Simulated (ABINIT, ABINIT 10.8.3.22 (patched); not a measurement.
# A GW run on KBr (Pm-3m) in ABINIT, with inputs changed

Aim: change inputs of a GW run on KBr (Pm-3m) and see what moves.

Calculated with ABINIT 10.8.3.22 (patched build); LDA and many-body steps on it, plane waves.

**1. Set-up**

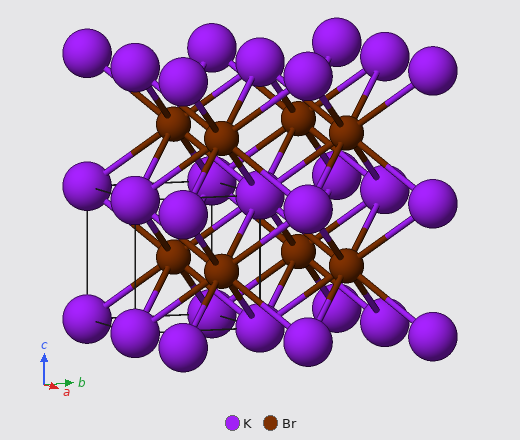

Start, viewed slightly off an axis; potassium purple, bromine brown. 2×2×2 cells are drawn. Some periodic images of atoms are drawn too.

The cell and positions are those that the Materials Project relaxed with its own functionals (PBE, PBE+U or r2SCAN), kept fixed. This is not the form that KBr usually takes at ambient conditions.

**2. Screening, 2×2×2 mesh, 57 bands, screening to 122.5 eV**

This step: ABINIT 10.8.3.22 (patched build); RPA screening on LDA, plane waves, norm-conserving pseudopotentials.

The RPA dielectric matrix is built and inverted for each q.

run.abi

```
acell 3*1.0 Angstrom
rprim 
  4.043499000000 0.000000000000 0.000000000000
  0.000000000000 4.043499000000 0.000000000000
  0.000000000000 0.000000000000 4.043499000000
ntypat 2
znucl 19 35
natom 2
typat 1 2
xred 
  0.000000000000 0.000000000000 0.000000000000
  0.500000000000 0.500000000000 0.500000000000
pp_dirpath "pseudos"
pseudos "K.upf, Br.upf"
ecut 32
ngkpt 2 2 2
nshiftk 1
shiftk 0 0 0
kptopt 1
chksymbreak 0
istwfk *1
occopt 1
irdwfk 1
optdriver 3
nband 57
ecuteps 4.5
inclvkb 2
awtr 1
symchi 1
indata_prefix "in"
outdata_prefix "out"
tmpdata_prefix "tmp"
```

Started as:

```sh
$ abinit run.abi > log
```

Output:

```text
.Version 10.8.3.22 of ABINIT. v10.8.2 released Aug 2026.

 Symmetries : space group Pm -3 m (#221); Bravais cP (primitive cubic)
[... echo of the input left out ...]
== DATASET  1 ==================================================================
-   mpi_nproc: 1, omp_nthreads: -1 (-1 if OMP is not activated)

--- !DatasetInfo
iteration_state: {dtset: 1, }
dimensions: {natom: 2, nkpt: 4, mband: 57, nsppol: 1, nspinor: 1, nspden: 1, mpw: 3900, }
cutoff_energies: {ecut:  32.0, pawecutdg:  -1.0, }
electrons: {nelect:   1.60000000E+01, charge:   0.00000000E+00, occopt:   1.00000000E+00, tsmear:   1.00000000E-02, }

 SCREENING: Calculation of the susceptibility and dielectric matrices

 Based on a program developped by R.W. Godby, V. Olevano, G. Onida, and L. Reining.
 Incorporated in ABINIT by V. Olevano, G.-M. Rignanese, and M. Torrent.
.Using double precision arithmetic ; gwpc =  8

[... cell and pseudopotentials left out ...]
--------------------------------------------------------------------------------

 ==== K-mesh for the wavefunctions ====
 Number of points in the irreducible wedge :     4
[... list of points left out ...]
 Together with 48 symmetry operations and time-reversal symmetry
 yields     8 points in the full Brillouin Zone.

 ==== Q-mesh for the screening function ====
 Number of points in the irreducible wedge :     4
[... list of points left out ...]
 Together with 48 symmetry operations and time-reversal symmetry
 yields     8 points in the full Brillouin Zone.

 setmesh: FFT mesh size selected  =    27x   27x   27
          total number of points  =        19683

 vcoul_init : cutoff-mode = AUXILIARY_FUNCTION
 q-points for optical limit:   1
     1)      0.000010    0.000020    0.000030

- screening: taking advantage of time-reversal symmetry
- Maximum band index for partially occupied states nbvw = 8
- Remaining bands to be divided among processors   nbcw = 49
- Number of bands treated by each node ~49

 Number of electrons calculated from density =   16.0000; Expected =   16.0000
 average of density, n =  0.035863
 r_s =    1.8811
 omega_plasma =   18.2676 [eV]

 calculating chi0 at frequencies [eV] :
  1    0.000000E+00    0.000000E+00
  2    0.000000E+00    1.826759E+01

--------------------------------------------------------------------------------
  q-point number  1        q = ( 0.000000, 0.000000, 0.000000) [r.l.u.]
--------------------------------------------------------------------------------
[... chi0 elements left out ...]
 For q-point:  0.000010 0.000020 0.000030
  dielectric constant =   3.6045
  dielectric constant without local fields =   4.2534

  Average fulfillment of the sum rule on Im[epsilon] for q-point    1 :     62.94  [%]
[... wings left out ...]
  q-point number  2        q = ( 0.500000, 0.000000, 0.000000) [r.l.u.]
--------------------------------------------------------------------------------
[... chi0 elements left out ...]
  Average fulfillment of the sum rule on Im[epsilon] for q-point    2 :     72.35  [%]

 [... 2 further q-points ...]
```

The job ended after 10 s (1 MPI rank of Arm Neoverse N1, shared host; peak memory 0.15 GiB).

Numbers from this step:

- ε∞ with local fields, on this mesh, along the program's q direction: 3.604
- the same without local fields: 4.253
- plasma frequency: 18.27 eV
- plane waves in the screening matrix: 203

Local fields lower ε∞ by 15 %. On a Γ-centred mesh this coarse the value itself is usually too large, while a short band sum pulls it down.

**3. Base**

The self-energy is evaluated for the states that the input lists, and the levels follow from it, in one-shot runs by the linearised quasiparticle equation.

This step: G0W0 on LDA, plane waves, norm-conserving pseudopotentials.

run.abi: that of step 2 with these lines changed.

```diff
@@ -23,8 +23,17 @@
 irdwfk 1
-optdriver 3
+optdriver 4
 nband 57
+gwcalctyp 0
+ecutsigx 32
+symsigma 1
+nkptgw 2
+kptgw 
+  0.5000000000 0.5000000000 0.0000000000
+  0.0000000000 0.0000000000 0.0000000000
+bdgw 
+  6 10
+  6 11
 ecuteps 4.5
-inclvkb 2
-awtr 1
-symchi 1
+irdscr 1
+ppmodel 1
 indata_prefix "in"
```

Started as:

```sh
$ abinit run.abi > log
```

Output:

```text
.Version 10.8.3.22 of ABINIT. v10.8.2 released Aug 2026.

 Symmetries : space group Pm -3 m (#221); Bravais cP (primitive cubic)
[... echo of the input left out ...]
== DATASET  1 ==================================================================
-   mpi_nproc: 1, omp_nthreads: -1 (-1 if OMP is not activated)

--- !DatasetInfo
iteration_state: {dtset: 1, }
dimensions: {natom: 2, nkpt: 4, mband: 57, nsppol: 1, nspinor: 1, nspden: 1, mpw: 3900, }
cutoff_energies: {ecut:  32.0, pawecutdg:  -1.0, }
electrons: {nelect:   1.60000000E+01, charge:   0.00000000E+00, occopt:   1.00000000E+00, tsmear:   1.00000000E-02, }

 SIGMA: Calculation of the GW corrections

 Based on a program developped by R.W. Godby, V. Olevano, G. Onida, and L. Reining.
 Incorporated in ABINIT by V. Olevano, G.-M. Rignanese, and M. Torrent.
.Using double precision arithmetic ; gwpc =  8

[... cell and pseudopotentials left out ...]
--------------------------------------------------------------------------------

 ==== K-mesh for the wavefunctions ====
 Number of points in the irreducible wedge :     4
[... list of points left out ...]
 Together with 48 symmetry operations and time-reversal symmetry
 yields     8 points in the full Brillouin Zone.

 ==== Q-mesh for screening function ====
 Number of points in the irreducible wedge :     4
[... list of points left out ...]
 Together with 48 symmetry operations and time-reversal symmetry
 yields     8 points in the full Brillouin Zone.

 vcoul_init : cutoff-mode = AUXILIARY_FUNCTION
 q-points for optical limit:   1
     1)      0.000010    0.000020    0.000030
 setmesh: FFT mesh size selected  =    40x   40x   40
          total number of points  =        64000

 Number of electrons calculated from density =   16.0000; Expected =   16.0000
 average of density, n =  0.035863
 r_s =    1.8811
 omega_plasma =   18.2676 [eV]

 === KS Band Gaps ===
  >>>> For spin  1
   Minimum direct gap =   3.7415 [eV], located at k-point      :   0.0000  0.0000  0.0000
   Fundamental gap    =   3.4734 [eV], Top of valence bands at :   0.5000  0.5000  0.0000
                                       Bottom of conduction at :   0.0000  0.0000  0.0000
 SIGMA fundamental parameters:
 PLASMON POLE MODEL  1
 number of plane-waves for SigmaX                 3887
 number of plane-waves for SigmaC and W            203
 number of plane-waves for wavefunctions          3887
 number of bands                                    57
 number of independent spin polarizations            1
 number of spinorial components                      1
 number of k-points in IBZ                           4
 number of q-points in IBZ                           4
 number of symmetry operations                      48
 number of k-points in BZ                            8
 number of q-points in BZ                            8
 number of frequencies for dSigma/dE                 9
 frequency step for dSigma/dE [eV]                0.25
 number of omega for Sigma on real axis              0
 max omega for Sigma on real axis  [eV]           0.00
 zcut for avoiding poles [eV]                     0.10

 EPSILON^-1 parameters (SCR file):
 dimension of the eps^-1 matrix on file            203
 dimension of the eps^-1 matrix used               203
 number of plane-waves for wavefunctions          3887
 number of bands                                    57
 number of q-points in IBZ                           4
 number of frequencies                               2
 number of real frequencies                          1
 number of imag frequencies                          1

 matrix elements of self-energy operator (all in [eV])

 Perturbative Calculation

--- !SelfEnergy_ee
iteration_state: {dtset: 1, }
kpoint     : [   0.500,    0.500,    0.000, ]
spin       : 1
KS_gap     :    4.912
QP_gap     :    7.362
Delta_QP_KS:    2.449
data: !SigmaeeData |
     Band     E0 <VxcDFT>   SigX SigC(E0)      Z dSigC/dE  Sig(E)    E-E0       E
        6  -0.485 -11.786 -15.596   2.353   0.792  -0.262 -12.940  -1.154  -1.640
        7  -0.485 -11.786 -15.596   2.353   0.792  -0.262 -12.940  -1.154  -1.640
        8   0.934 -12.877 -16.623   2.392   0.807  -0.238 -13.970  -1.093  -0.159
        9   5.846  -7.855  -3.158  -3.097   0.847  -0.180  -6.499   1.356   7.202
       10   7.173  -9.021  -3.831  -3.116   0.844  -0.186  -7.271   1.750   8.923

--- !SelfEnergy_ee
iteration_state: {dtset: 1, }
kpoint     : [   0.000,    0.000,    0.000, ]
spin       : 1
KS_gap     :    3.741
QP_gap     :    6.106
Delta_QP_KS:    2.365
data: !SigmaeeData |
     Band     E0 <VxcDFT>   SigX SigC(E0)      Z dSigC/dE  Sig(E)    E-E0       E
        6   0.666 -12.659 -16.413   2.367   0.807  -0.238 -13.779  -1.120  -0.454
        7   0.666 -12.659 -16.413   2.367   0.807  -0.238 -13.779  -1.120  -0.454
        8   0.666 -12.659 -16.413   2.367   0.807  -0.238 -13.779  -1.120  -0.454
        9   4.407  -7.880  -3.262  -3.146   0.846  -0.182  -6.635   1.245   5.652
       10   6.528  -8.328  -3.363  -3.072   0.847  -0.181  -6.725   1.603   8.130
       11   6.528  -8.328  -3.363  -3.072   0.847  -0.181  -6.725   1.603   8.130

== END DATASET(S) ==============================================================
================================================================================

 -outvars: echo values of variables after computation  --------
           etotal      0.0000000000E+00
            nband          57
             nkpt           4
          spgroup         221
 [... the other variables as echoed above ...]

 Calculation completed.
```

The job ended after 14 s (1 MPI rank; peak memory 0.17 GiB).

This step gave:

```yaml
g0w0_gap_on_the_points_computed: 5.811 eV
starting_gap_on_the_mesh: 3.473 eV
k_of_the_valence_top: 0.5, 0.5, 0
k_of_the_conduction_bottom: 0, 0, 0
z_at_the_valence_top: 0.807
z_at_the_conduction_bottom: 0.846
least_direct_g0w0_gap_on_the_computed_points: 6.106 eV
```

The gap on the mesh goes from 3.47 eV to 5.81 eV, a correction of +2.34 eV.

**4. Coulomb singularity**

run.abi: that of step 3 with these lines changed.

```diff
@@ -38,2 +38,3 @@
 ppmodel 1
+gw_icutcoul 0
 indata_prefix "in"
```

Started as:

```sh
$ abinit run.abi > log
```

Output:

```text
.Version 10.8.3.22 of ABINIT. v10.8.2 released Aug 2026.

 Symmetries : space group Pm -3 m (#221); Bravais cP (primitive cubic)
[... echo of the input left out ...]
== DATASET  1 ==================================================================
-   mpi_nproc: 1, omp_nthreads: -1 (-1 if OMP is not activated)

--- !DatasetInfo
iteration_state: {dtset: 1, }
dimensions: {natom: 2, nkpt: 4, mband: 57, nsppol: 1, nspinor: 1, nspden: 1, mpw: 3900, }
cutoff_energies: {ecut:  32.0, pawecutdg:  -1.0, }
electrons: {nelect:   1.60000000E+01, charge:   0.00000000E+00, occopt:   1.00000000E+00, tsmear:   1.00000000E-02, }

 SIGMA: Calculation of the GW corrections

 Based on a program developped by R.W. Godby, V. Olevano, G. Onida, and L. Reining.
 Incorporated in ABINIT by V. Olevano, G.-M. Rignanese, and M. Torrent.
.Using double precision arithmetic ; gwpc =  8

[... cell and pseudopotentials left out ...]
--------------------------------------------------------------------------------

 ==== K-mesh for the wavefunctions ====
 Number of points in the irreducible wedge :     4
[... list of points left out ...]
 Together with 48 symmetry operations and time-reversal symmetry
 yields     8 points in the full Brillouin Zone.

 ==== Q-mesh for screening function ====
 Number of points in the irreducible wedge :     4
[... list of points left out ...]
 Together with 48 symmetry operations and time-reversal symmetry
 yields     8 points in the full Brillouin Zone.

 === Spherical cutoff ===

  Cutoff radius .........     9.4803 [Bohr]
  Volume of the sphere ..    3569.10 [Bohr^3]
 q-points for optical limit:   1
     1)      0.000010    0.000020    0.000030
 setmesh: FFT mesh size selected  =    40x   40x   40
          total number of points  =        64000

[...]
number of omega for Sigma on real axis              0
 max omega for Sigma on real axis  [eV]           0.00
 zcut for avoiding poles [eV]                     0.10

 EPSILON^-1 parameters (SCR file):
 dimension of the eps^-1 matrix on file            203
 dimension of the eps^-1 matrix used               203
 number of plane-waves for wavefunctions          3887
 number of bands                                    57
 number of q-points in IBZ                           4
 number of frequencies                               2
 number of real frequencies                          1
 number of imag frequencies                          1

 matrix elements of self-energy operator (all in [eV])

 Perturbative Calculation

--- !SelfEnergy_ee
iteration_state: {dtset: 1, }
kpoint     : [   0.500,    0.500,    0.000, ]
spin       : 1
KS_gap     :    4.912
QP_gap     :    7.521
Delta_QP_KS:    2.609
data: !SigmaeeData |
     Band     E0 <VxcDFT>   SigX SigC(E0)      Z dSigC/dE  Sig(E)    E-E0       E
        6  -0.485 -11.786 -15.872   2.236   0.810  -0.235 -13.284  -1.498  -1.983
        7  -0.485 -11.786 -15.872   2.236   0.810  -0.235 -13.284  -1.498  -1.983
        8   0.934 -12.877 -17.143   2.434   0.812  -0.231 -14.365  -1.488  -0.554
[...]
--- !SelfEnergy_ee
iteration_state: {dtset: 1, }
kpoint     : [   0.000,    0.000,    0.000, ]
spin       : 1
KS_gap     :    3.741
QP_gap     :    6.265
Delta_QP_KS:    2.524
data: !SigmaeeData |
     Band     E0 <VxcDFT>   SigX SigC(E0)      Z dSigC/dE  Sig(E)    E-E0       E
[...]
10   6.528  -8.328  -3.361  -3.285   0.841  -0.188  -6.913   1.415   7.943
       11   6.528  -8.328  -3.361  -3.285   0.841  -0.188  -6.913   1.415   7.943

== END DATASET(S) ==============================================================
================================================================================

 -outvars: echo values of variables after computation  --------
           etotal      0.0000000000E+00
            nband          57
             nkpt           4
          spgroup         221
 [... the other variables as echoed above ...]

 Calculation completed.
```

Run time: 14 s. Hardware: 1 MPI rank; peak memory 0.17 GiB.

This step gave:

- G0W0 gap on the points computed: 6.056 eV
- starting gap on the mesh: 3.473 eV
- k of the valence top: 0.5, 0.5, 0
- k of the conduction bottom: 0, 0, 0
- Z at the valence top: 0.812
- Z at the conduction bottom: 0.844
- least direct G0W0 gap on the computed points: 6.265 eV

Against G0W0 in ABINIT (2×2×2 mesh, 57 bands, screening to 122.5 eV, Godby-Needs plasmon pole), the gap moves by +0.245 eV.

**5. Side by side**

Times are wall times on 1 MPI rank of Arm Neoverse N1, shared host, good to a factor of about two. A run's time includes the screening step that it read.

| run | mesh | bands | screening cutoff (eV) | DFT gap (eV) | gap on the mesh (eV) | direct (eV) | ε∞ used | time |
| --- | --- | --- | --- | --- | --- | --- | --- | --- |
| base | 2×2×2 | 57 | 122.5 | 3.473 | 5.811 | 6.106 | 3.60 | 25 s |
| Coulomb singularity | 2×2×2 | 57 | 122.5 | 3.473 | 6.056 | 6.265 | 3.60 | 24 s |

**6. What came out**

| Item | Value |
| --- | --- |
| base | 5.811 eV |
| Coulomb singularity | 6.056 eV |
| known limits | not at the basis limit; no spin-orbit coupling; coarse k mesh |

Coulomb singularity: +0.245 eV against base (keys changed: gw_icutcoul). Bands and cutoff are finite, so the gap is not at the basis limit. The miss can reach some tenths of an eV and take either sign; the mesh is an error of its own. In the G0W0 runs levels were corrected at 2 k points alone, so a gap called «on the mesh» is the least over those, and an edge elsewhere would be missed. The 2×2×2 mesh is coarse for this cell, which bears on the long-range parts of exchange and screening. The many-body steps are scalar-relativistic: spin-orbit coupling is not in them.

[Paths, hosts, dates, memory and timing lines, banners, echoed tables and standing remarks are left out of the program output.]

[Logs are printed without paths, hosts, clocks, repeated set-up lines and the standing remarks that a program may print on its own settings, such as how far it seeks lower states.]

[Runs of the session that timed out or met a known fault of the program may be left out.]

[Hosts, paths, dates, database ids (printed as entryN), source tags and the programs' standing remarks are cut or masked in the printed files.]

[G0W0 gaps are taken among the corrected bands and points alone; a level outside them can change the order at an edge.]

[Where the unnamed code stands beside ABINIT at settings called matched, ABINIT's density can come from a denser mesh and the files from another edition; pairs whose starting gaps differed by over 0.03 eV were left out, so agreement reads better than it is.]
